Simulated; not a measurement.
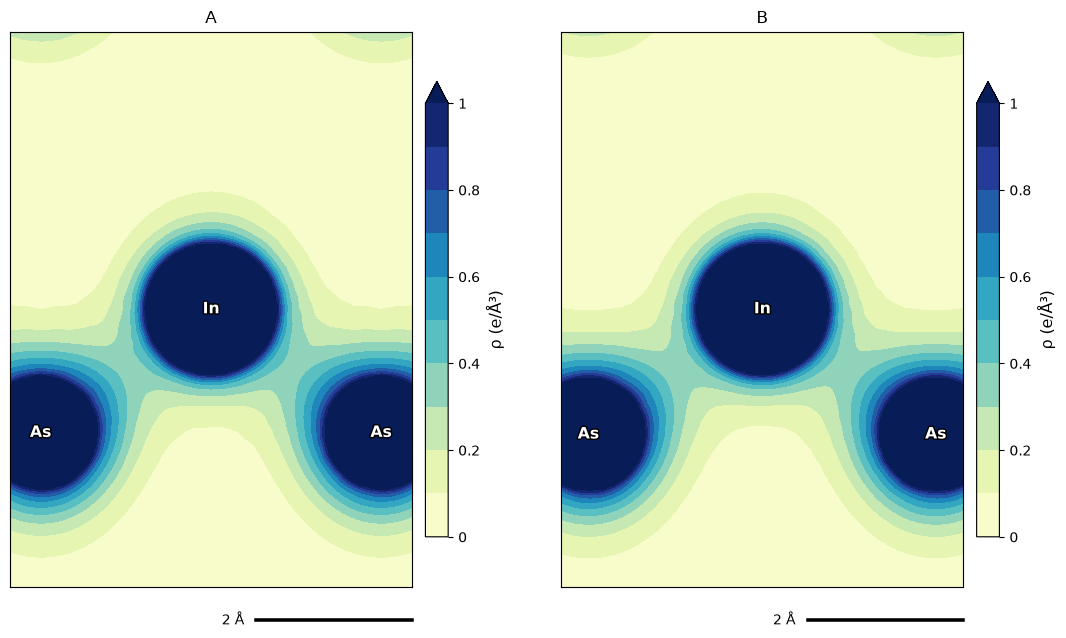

InAs. The valence electron density of two cells that differ in size and shape, on the (11̄0) plane of each (indices in the axes of the calculation cell), at one length scale and on one colour scale: B has 32.0 Å³ an atom and A 30.4.

Level of theory: DFT PBE, scalar-relativistic, plane waves, PAW.

In a PAW calculation such maps are meaningful between the atoms, not at the nuclei.

The larger cell:

```
In As
1.0
     0.00000    3.09340    3.21714
     3.21714    0.00000    3.21714
     3.21714    3.09340    0.00000
In As
1 1
Direct
  0.00000 0.00000 0.00000
  0.75000 0.75000 0.75000
```

The smaller cell: a = 4.434 Å, b = 4.434 Å, c = 4.375 Å, α = 60.44°, β = 60.44°, γ = 59.12°.

> What does the compression do to the bonding and the properties?

From the larger cell to the smaller, In–As goes from 2.75 to 2.70 Å, and the density at its midpoint from 0.34 to 0.37 e/Å³; the pressure goes from −3.2 to −1.2 GPa.

PAW datasets: the set soft_1.

Cost: two timed runs behind this (PBE single point; inputs of 2 atoms) took 19 s of wall time each, on one thread of Intel Xeon Platinum 8259CL (Skylake/Cascade Lake). The hosts were shared, and the program was a development build.
